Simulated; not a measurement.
**SnO2: density, localisation and related maps**

```
CELL_PARAMETERS angstrom
3.29931 0.00000 0.00000
-1.64966 2.85729 0.00000
0.00000 0.00000 9.78840
ATOMIC_POSITIONS crystal
Sn 0.00000 0.00000 0.50000
Sn 0.00000 0.00000 0.00000
O 0.66667 0.33333 0.39211
O 0.66667 0.33333 0.10789
O 0.33333 0.66667 0.60789
O 0.33333 0.66667 0.89211
```

Space group P6₃/mmc; a structure from a database of computed crystals, not necessarily the ambient phase; changed on purpose from its base cell (shift of O3 along [0 0 1], its symmetry partners moved alike: -0.100 A in the relaxed cell; c/a of the conventional cell at fixed volume 2.9668); not relaxed (largest force 1.1 eV/Å); computed pressure about −10 GPa in this cell.

Level of theory: DFT PBE+D3(BJ), scalar-relativistic, plane waves, PAW.

In a PAW calculation such maps are meaningful between the atoms, not at the nuclei.

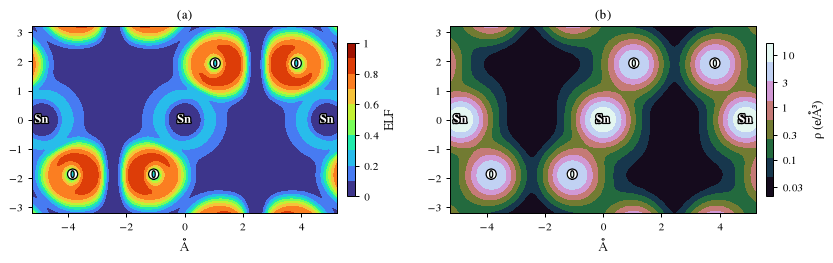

Figure 1. (a) ELF; (b) valence electron density on the (110) plane of the conventional cell.

Describe what can be read from this map.

- Atoms in the plane: Sn and O.
- Sn–O (2.18 Å): the density is about 0.54 e/Å³ at the midpoint; the ELF peaks at about 0.80 in the valence shell of O, 0.6 Å from its nucleus, and is about 0.25 at the midpoint; no shared electron pair shows on this line.
- Between the atoms the lowest density in this plane is 0.005 e/Å³.

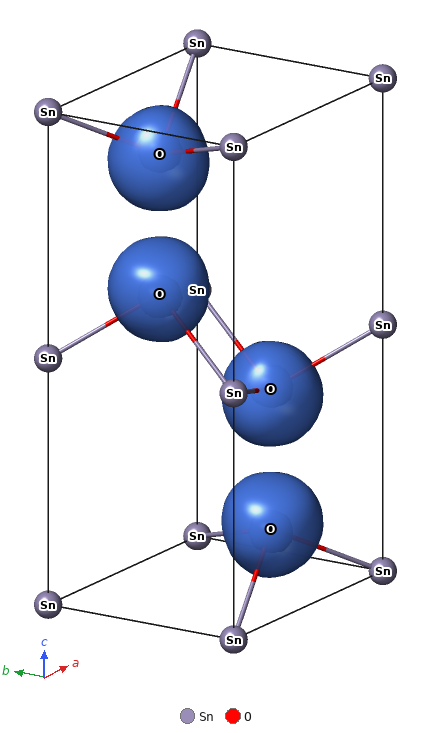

Figure 2. Isosurface of the electron localisation function at 0.7 (blue), seen at an oblique angle. Core shells and regions of very low density are left out. Sticks mark near contacts.

Identify the bonds, lone pairs and shells in this picture.

At this value the surface marks out four regions wrapped around O (the valence shell of each), counted in one cell of 6 atoms. Any copies at cell faces, edges or corners count once.

Does the calculation give a band gap?

It is gapped, with a Kohn–Sham gap of 1.2 eV on the k-point mesh (the band edges may lie off the mesh, which would make the gap smaller).

The PBE+D3(BJ) single point behind this (6 atoms in its input) needed 4.6 s on one thread of AMD EPYC 9R45 (Zen 5). Launch command: `dft run input.yaml --threads 1 --pin off --max-ram 2048MiB --backend cpu --events-out ev --progress --plain --runs-dir out`. The host was shared, so the time is rough. The program was a development build.
